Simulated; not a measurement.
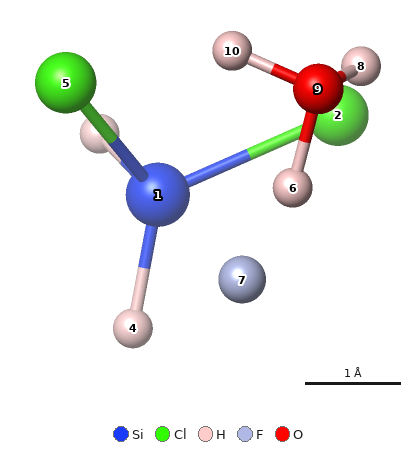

**Figure 1.** The structure as given in the input (ball-and-stick view, seen at a tilt; atoms are numbered from 1 in the order of the input). Bond lengths as drawn: Cl–Si 2.09 Å, H–O 0.99 to 1.10 Å and H–Si 1.44 to 1.48 Å.

**Run report: SiH5Cl2OF, geometry relaxation**

SiH5Cl2OF, computed with RKS PBE0-D4/def2-SVP.

The input holds or restrains some coordinates. Figures and captions count atoms from 1; the log counts them from 0 in places.

**Log**
```
Functional definition: PBE0
  name "PBE0"
  cite "Adamo & Barone, J. Chem. Phys. 110, 6158 (1999) doi:10.1063/1.478522"
  cite "Perdew, Burke & Ernzerhof, Phys. Rev. Lett. 77, 3865 (1996) doi:10.1103/PhysRevLett.77.3865"
  parent pbe
  parameter a = 0.25
  parameter kappa = 0.804
  parameter beta = 0.06672455060314922
  exchange = (1 - a)*pbe_x(kappa = kappa, mu = beta*pi^2/3) + a*exact_x
  correlation = pbe_c(beta = beta)
1078 factors; integrals over basis functions are off by at most 5.2e-4 eV
mean field evaluation 1: about -37736.7985 eV, gradient 4.5e1 eV
mean field evaluation 2: about -37734.3712 eV, gradient 6.0e1 eV
mean field evaluation 4: about -37740.0947 eV, gradient 2.4e0 eV
mean field evaluation 8: about -37740.1214 eV, gradient 6.5e-2 eV
mean field evaluation 16: about -37740.1215 eV, gradient 6.7e-6 eV
mean field -37740.12146212 eV, -1386.9238825599 hartree, gradient 6.7e-6 eV, S^2 0.000000; 0 other end points of the search recorded, 0 dependent functions left out
the calculation of the forces begins
reference -37740.12148507 eV, -1386.9238834032 hartree; 35, 35 occupied and 72, 72 virtual orbitals, 1078 factors
relax step   1: F+E_penalty+E_count = -37740.34275122 eV  Δ(F+E_penalty+E_count) = +0.000e0 eV  max|allowed force component| = 7.724e-1 eV/Å  Δτ_max = 0.0000 Å  (27 SCF iters, accepted)
  distance Si 0 - F 6 held at 2.120653 Å   reaction = +7.3600e-1 eV/Å
  distance H 5 - O 8 held at 1.102900 Å   reaction = -3.8367e-1 eV/Å
  distance Cl 1 - H 7 held at 2.140903 Å   reaction = -2.6603e-1 eV/Å
  distance Si 0 - Cl 1 held at 2.087663 Å   reaction = -3.9724e-1 eV/Å
  distance H 5 - F 6 held at 1.313227 Å   reaction = +1.2375e0 eV/Å
  distance H 7 - O 8 held at 0.992242 Å   reaction = -2.4291e-2 eV/Å
these checks for a lower state are left out or cut short: starts, cluster_reference, orbital_swaps, neighbouring_geometries, increment
1078 factors; integrals over basis functions are off by at most 5.7e-4 eV
mean field -37740.18389338 eV, -1386.9261768664 hartree, gradient 2.4e-5 eV, S^2 0.000000; 0 other end points of the search recorded, 0 dependent functions left out
the calculation of the forces begins
reference -37740.18391647 eV, -1386.9261777148 hartree; 35, 35 occupied and 72, 72 virtual orbitals, 1078 factors
relax step   2: F+E_penalty+E_count = -37740.40200479 eV  Δ(F+E_penalty+E_count) = -5.925e-2 eV  max|allowed force component| = 2.728e-1 eV/Å  Δτ_max = 0.1172 Å  (27 SCF iters, accepted)
  distance Si 0 - F 6 held at 2.120653 Å   reaction = +7.4965e-1 eV/Å
  distance H 5 - O 8 held at 1.102900 Å   reaction = -3.1396e-1 eV/Å
  distance Cl 1 - H 7 held at 2.140903 Å   reaction = -1.1543e-1 eV/Å
  distance Si 0 - Cl 1 held at 2.087663 Å   reaction = -7.6871e-1 eV/Å
  distance H 5 - F 6 held at 1.313227 Å   reaction = +1.3320e0 eV/Å
  distance H 7 - O 8 held at 0.992242 Å   reaction = -2.2437e-2 eV/Å
these checks for a lower state are left out or cut short: starts, cluster_reference, orbital_swaps, neighbouring_geometries, increment
1078 factors; integrals over basis functions are off by at most 5.7e-4 eV
mean field -37740.19549144 eV, -1386.9266030871 hartree, gradient 1.4e-5 eV, S^2 0.000000; 0 other end points of the search recorded, 0 dependent functions left out
the calculation of the forces begins
reference -37740.19551458 eV, -1386.9266039374 hartree; 35, 35 occupied and 72, 72 virtual orbitals, 1078 factors
relax step   3: F+E_penalty+E_count = -37740.41385893 eV  Δ(F+E_penalty+E_count) = -1.185e-2 eV  max|allowed force component| = 1.648e-1 eV/Å  Δτ_max = 0.0343 Å  (30 SCF iters, accepted)
  distance Si 0 - F 6 held at 2.120653 Å   reaction = +7.8153e-1 eV/Å
  distance H 5 - O 8 held at 1.102900 Å   reaction = -3.5234e-1 eV/Å
  distance Cl 1 - H 7 held at 2.140903 Å   reaction = -1.7351e-1 eV/Å
  distance Si 0 - Cl 1 held at 2.087663 Å   reaction = -7.8036e-1 eV/Å
  distance H 5 - F 6 held at 1.313227 Å   reaction = +1.2756e0 eV/Å
  distance H 7 - O 8 held at 0.992242 Å   reaction = -2.7010e-3 eV/Å
these checks for a lower state are left out or cut short: starts, cluster_reference, orbital_swaps, neighbouring_geometries, increment
1078 factors; integrals over basis functions are off by at most 5.7e-4 eV
mean field evaluation 32: about -37740.1793 eV, gradient 1.2e-3 eV
mean field -37740.19642629 eV, -1386.9266374422 hartree, gradient 1.4e-5 eV, S^2 0.000000; 0 other end points of the search recorded, 0 dependent functions left out
the calculation of the forces begins
reference -37740.19644942 eV, -1386.9266382922 hartree; 35, 35 occupied and 72, 72 virtual orbitals, 1078 factors
relax step   4: F+E_penalty+E_count = -37740.41493230 eV  Δ(F+E_penalty+E_count) = -1.073e-3 eV  max|allowed force component| = 5.450e-2 eV/Å  Δτ_max = 0.0131 Å  (30 SCF iters, accepted)
  distance Si 0 - F 6 held at 2.120653 Å   reaction = +7.9376e-1 eV/Å
  distance H 5 - O 8 held at 1.102900 Å   reaction = -3.4360e-1 eV/Å
  distance Cl 1 - H 7 held at 2.140903 Å   reaction = -1.5904e-1 eV/Å
  distance Si 0 - Cl 1 held at 2.087663 Å   reaction = -7.8608e-1 eV/Å
  distance H 5 - F 6 held at 1.313227 Å   reaction = +1.2963e0 eV/Å
  distance H 7 - O 8 held at 0.992242 Å   reaction = +3.4666e-2 eV/Å
these checks for a lower state are left out or cut short: starts, cluster_reference, orbital_swaps, neighbouring_geometries, increment
1078 factors; integrals over basis functions are off by at most 5.7e-4 eV
mean field -37740.19678406 eV, -1386.9266505900 hartree, gradient 1.4e-5 eV, S^2 0.000000; 0 other end points of the search recorded, 0 dependent functions left out
the calculation of the forces begins
reference -37740.19680718 eV, -1386.9266514397 hartree; 35, 35 occupied and 72, 72 virtual orbitals, 1078 factors
relax step   5: F+E_penalty+E_count = -37740.41519910 eV  Δ(F+E_penalty+E_count) = -2.668e-4 eV  max|allowed force component| = 1.561e-2 eV/Å  Δτ_max = 0.0175 Å  (30 SCF iters, accepted)
```

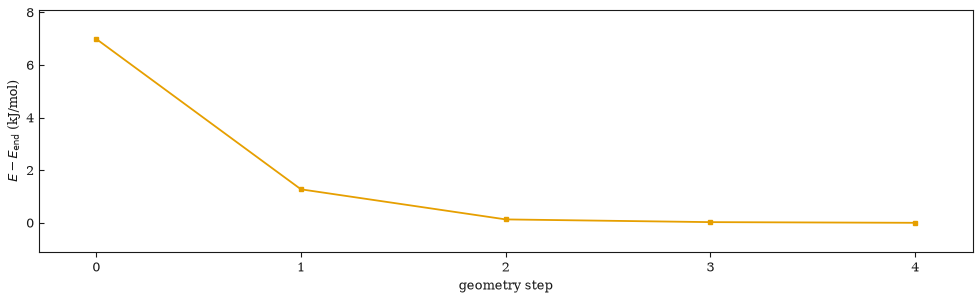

**Figure 2.** Progress of the restrained relaxation, step by step (the first geometry is step 0 here and step 1 in the log).

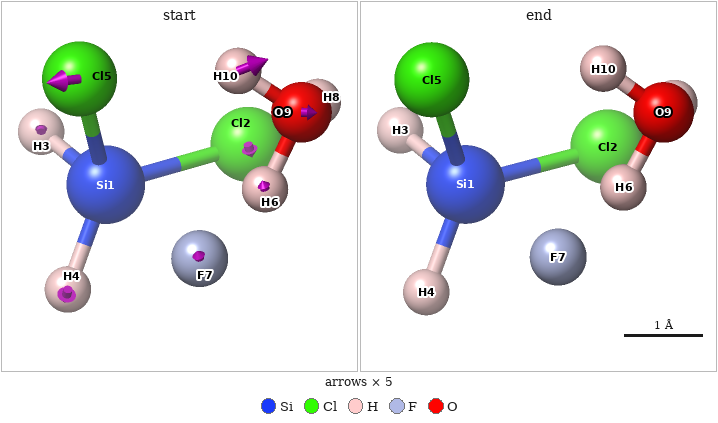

**Figure 3.** Before (left) and after (right) the restrained relaxation, at one scale (ball-and-stick view, seen at a tilt). The pink arrows give the displacements, magnified 5 times. The energy falls by 6.99 kJ/mol in 4 geometry steps. The largest force component goes from 0.77 to 0.016 eV/Å. Cl5 moves most after the best rigid fit: 0.098 Å. By element the largest moves are Cl 0.098 Å, H 0.089 Å, O 0.042 Å, F 0.027 Å, Si 0.011 Å. Among the contacts that change: Si1–Cl5 2.088 → 2.134 Å, Si1–H4 1.440 → 1.481 Å, Si1–H3 1.478 → 1.497 Å, O9–H10 0.992 → 0.984 Å. Among the angles that change: Cl2–Si1–Cl5 106.0° → 109.8°, H8–O9–H10 105.3° → 103.1°. (Atoms are counted from 1 in the order of the input.)

```
  distance Si 0 - F 6 held at 2.120653 Å   reaction = +7.9461e-1 eV/Å
  distance H 5 - O 8 held at 1.102900 Å   reaction = -3.4705e-1 eV/Å
  distance Cl 1 - H 7 held at 2.140903 Å   reaction = -1.4312e-1 eV/Å
  distance Si 0 - Cl 1 held at 2.087663 Å   reaction = -7.8326e-1 eV/Å
  distance H 5 - F 6 held at 1.313227 Å   reaction = +1.3064e0 eV/Å
  distance H 7 - O 8 held at 0.992242 Å   reaction = +4.2408e-2 eV/Å
1078 factors; integrals over basis functions are off by at most 5.7e-4 eV
mean field -37740.19678406 eV, -1386.9266505900 hartree, gradient 1.4e-5 eV, S^2 0.000000; 1 other end points of the search recorded, 0 dependent functions left out
the calculation of the forces begins
reference -37740.19680718 eV, -1386.9266514397 hartree; 35, 35 occupied and 72, 72 virtual orbitals, 1078 factors
Total energy: -37740.41522222 eV, -1386.9346780444 hartree
Atom 0 at    -0.919315     0.545483    -0.865616 Å, force    -0.199787     0.546160     0.870329 eV/Å
Atom 1 at    -0.329442    -1.435551    -1.158680 Å, force     0.125190    -0.747305    -0.212342 eV/Å
Atom 2 at    -0.919890     0.931738    -2.311477 Å, force    -0.003951    -0.001961     0.006214 eV/Å
Atom 3 at    -2.287951     0.877240    -0.406928 Å, force     0.003651    -0.002096     0.004398 eV/Å
Atom 4 at     0.773345     1.732589    -0.337952 Å, force     0.002944    -0.002102     0.002901 eV/Å
Atom 5 at     0.335683    -0.475426     1.428589 Å, force    -1.519284     0.583708    -0.175648 eV/Å
Atom 6 at    -0.858480     0.014436     1.186567 Å, force     1.165771    -0.281469    -0.535551 eV/Å
Atom 7 at     1.126172    -1.360274     0.409437 Å, force     0.107273     0.033289     0.142567 eV/Å
Atom 8 at     1.357765    -0.831397     1.216406 Å, force     0.309779    -0.132510    -0.095106 eV/Å
Atom 9 at     1.722013     0.001164     0.839753 Å, force     0.008414     0.004286    -0.007762 eV/Å
Dipole moment:     0.512030    -0.253619     0.084603 e Å
```

**Trajectory as extended XYZ (Å, eV, eV/Å), 5 frames, from step=1 to step=5**
```
10
Properties=species:S:1:pos:R:3:forces:R:3 step=1 energy=-37740.34275
Si   -0.9221    0.5560   -0.8621    0.1414  -0.2516   0.7534
Cl   -0.2925   -1.4123   -1.1583   -0.0264  -0.8655  -0.3575
H    -0.9296    0.9377   -2.2898   -0.0522   0.1074  -0.3336
H    -2.2372    0.8930   -0.3807   -0.7724   0.2178   0.2138
Cl    0.7884    1.6371   -0.3489    0.5483   0.7557   0.0739
H     0.3127   -0.4903    1.4301   -1.4154   0.5844  -0.3077
F    -0.8809   -0.0013    1.1836    1.1081  -0.2939  -0.3750
H     1.1510   -1.3832    0.4225    0.1096   0.3181   0.1473
O     1.3467   -0.7957    1.1978    0.4851  -0.2288   0.2142
H     1.6634    0.0590    0.8059   -0.1260  -0.3436  -0.0287
10
Properties=species:S:1:pos:R:3:forces:R:3 step=2 energy=-37740.40201
Si   -0.8981    0.5391   -0.8572   -0.2367   0.5683   0.7479
Cl   -0.3337   -1.4463   -1.1704    0.1707  -0.7124  -0.1286
H    -0.9293    0.9161   -2.3006    0.0521   0.0222  -0.0886
H    -2.2483    0.8868   -0.3940   -0.2127   0.0488   0.0845
Cl    0.7868    1.7530   -0.3661   -0.0138  -0.1527   0.1099
H     0.3231   -0.5020    1.4390   -1.4836   0.5641  -0.2140
F    -0.8633    0.0052    1.1948    1.2510  -0.2862  -0.5687
H     1.1286   -1.3507    0.3904    0.1157   0.0834   0.1323
O     1.3494   -0.8326    1.2072    0.3945   0.1373  -0.0782
H     1.6847    0.0311    0.8569   -0.0373  -0.2728   0.0034
10
Properties=species:S:1:pos:R:3:forces:R:3 step=3 energy=-37740.41386
Si   -0.9195    0.5458   -0.8677   -0.1412   0.5533   0.8682
Cl   -0.3277   -1.4353   -1.1565    0.1125  -0.7513  -0.2299
H    -0.9284    0.9258   -2.3156    0.0096  -0.0015   0.0128
H    -2.2809    0.8909   -0.4038   -0.0328  -0.0090   0.0218
Cl    0.7752    1.7343   -0.3451   -0.0072  -0.0225  -0.0001
H     0.3328   -0.4930    1.4335   -1.4881   0.5953  -0.2211
F    -0.8528    0.0136    1.1840    1.1101  -0.2955  -0.5095
H     1.1361   -1.3610    0.4040    0.1077   0.0800   0.1440
O     1.3583   -0.8354    1.2158    0.3677   0.0158  -0.0926
H     1.7065    0.0144    0.8515   -0.0382  -0.1648   0.0065
10
Properties=species:S:1:pos:R:3:forces:R:3 step=4 energy=-37740.41493
Si   -0.9182    0.5452   -0.8667   -0.1942   0.5514   0.8854
Cl   -0.3260   -1.4354   -1.1578    0.1130  -0.7487  -0.2229
H    -0.9219    0.9289   -2.3135   -0.0031   0.0001   0.0128
H    -2.2831    0.8834   -0.4006    0.0045  -0.0068  -0.0125
Cl    0.7769    1.7308   -0.3402   -0.0007  -0.0023  -0.0052
H     0.3324   -0.4857    1.4305   -1.4939   0.6035  -0.1902
F    -0.8567    0.0150    1.1856    1.1419  -0.3031  -0.5214
H     1.1315   -1.3623    0.4086    0.1132   0.0580   0.1474
O     1.3577   -0.8305    1.2152    0.3235  -0.0976  -0.0929
H     1.7073    0.0107    0.8390   -0.0041  -0.0545  -0.0004
10
Properties=species:S:1:pos:R:3:forces:R:3 step=5 energy=-37740.41520
Si   -0.9193    0.5455   -0.8656   -0.1998   0.5462   0.8703
Cl   -0.3294   -1.4356   -1.1587    0.1252  -0.7473  -0.2123
H    -0.9199    0.9317   -2.3115   -0.0040  -0.0020   0.0062
H    -2.2880    0.8772   -0.4069    0.0037  -0.0021   0.0044
Cl    0.7733    1.7326   -0.3380    0.0029  -0.0021   0.0029
H     0.3357   -0.4754    1.4286   -1.5193   0.5837  -0.1756
F    -0.8585    0.0144    1.1866    1.1658  -0.2815  -0.5356
H     1.1262   -1.3603    0.4094    0.1073   0.0333   0.1426
O     1.3578   -0.8314    1.2164    0.3098  -0.1325  -0.0951
H     1.7220    0.0012    0.8398    0.0084   0.0043  -0.0078
```

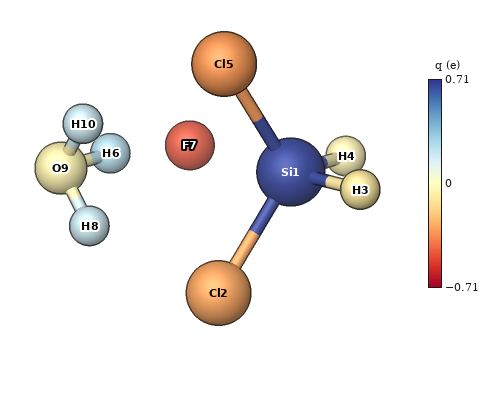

**Figure 4.** Mulliken charges, as the colour of each atom (ball-and-stick view, seen at a tilt; atoms are numbered from 1 in the order of the input). By element: Si +0.67, Cl −0.33 to −0.30, H −0.09 to +0.27, F −0.50 and O −0.06 e.

The run was set up as follows.

**Input file**
```yaml
crystal:
  periodic: [false, false, false]
  atoms:
    - {symbol: Si, position_ang: [-0.922100, 0.556000, -0.862100]}
    - {symbol: Cl, position_ang: [-0.292500, -1.412300, -1.158300]}
    - {symbol: H, position_ang: [-0.929600, 0.937700, -2.289800]}
    - {symbol: H, position_ang: [-2.237200, 0.893000, -0.380700]}
    - {symbol: Cl, position_ang: [0.788400, 1.637100, -0.348900]}
    - {symbol: H, position_ang: [0.312700, -0.490300, 1.430100]}
    - {symbol: F, position_ang: [-0.880900, -0.001300, 1.183600]}
    - {symbol: H, position_ang: [1.151000, -1.383200, 0.422500]}
    - {symbol: O, position_ang: [1.346700, -0.795700, 1.197800]}
    - {symbol: H, position_ang: [1.663400, 0.059000, 0.805900]}
basis:
  gaussian: {orbitals: def2-SVP}
hamiltonian: {xc: pbe0, dispersion: d4}
relax: {f_tol: 0.04, max_steps: 150, escape_saddle: false, constraints: [{distance: [0, 6]}, {distance: [5, 8]}, {distance: [1, 7]}, {distance: [0, 1]}, {distance: [5, 6]}, {distance: [7, 8]}]}
```

Launch command:
```bash
dft run in.yaml --threads 8 --pin off --events-out ev --progress --plain --max-ram 19148MiB
```

**Key numbers**

- outcome: converged under the restraints of the input
- total energy: −37740.4152 eV
- mean-field energy: −37740.1968 eV
- dispersion energy: −0.2184 eV
- SCF solution under orbital rotations: stable
- largest force (length of the vector) at the end, held atoms and coordinates included: 1.637 eV/Å
- dipole moment: 2.77 D
- hardware: 8 threads of Arm Neoverse V1, 23 GiB of memory available, shared host
- wall time: 7 s (CPU time 41 s)
- peak memory: 0.26 GiB
